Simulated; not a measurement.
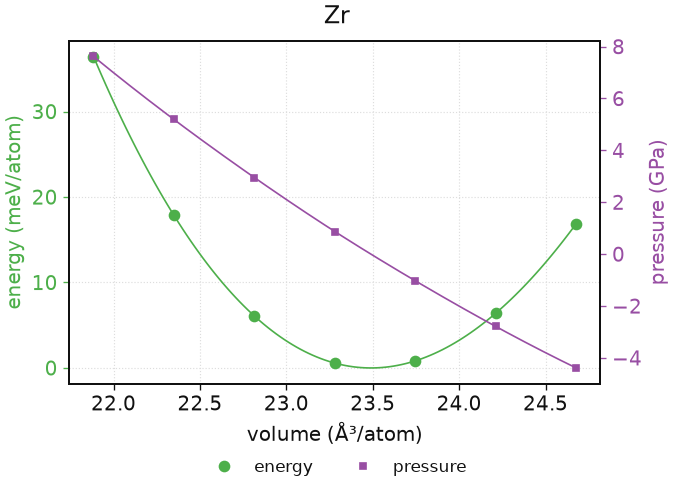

The plot gives the computed energy and pressure against volume for Zr, space group P6_3/mmc (No. 194).

Cell as given: a = 3.232 Å, b = 3.232 Å, c = 5.147 Å, α = 90.00°, β = 90.00°, γ = 120.00°; 2 atoms.

How it was computed, with an electronic-structure code: all-electron LAPW DFT, no spin polarisation; energies at scaled volumes of the given cell, shape and fractions fixed, counted from the fit's minimum, third-order Birch-Murnaghan fit. Level: r2SCAN.

k mesh 9×9×5; occupations Fermi–Dirac; smearing width 0.05 eV; potentials all electron LAPW, scalar relativistic; program settings basis error eV/atom 0.001.

### What equilibrium volume and bulk modulus follow from the curve?

A third-order Birch–Murnaghan fit gives V0 = 23.49 Å³/atom, B0 = 96.5 GPa and B′ = 3.2.

### What does the pressure do across the range?

It falls from 7.62 GPa at volume 21.88 Å³/atom to −4.39 GPa at 24.68 Å³/atom, and changes sign near 23.49 Å³/atom.

Limits of the calculation: shape and atomic fractions are frozen while scaling, which makes layered, chain and framework solids too stiff.

A run of the r2SCAN equation of state behind this (2 atoms in its input) took 57 s on one thread of AMD EPYC 7R13 (Zen 3). The host was shared, and the program was a development build.
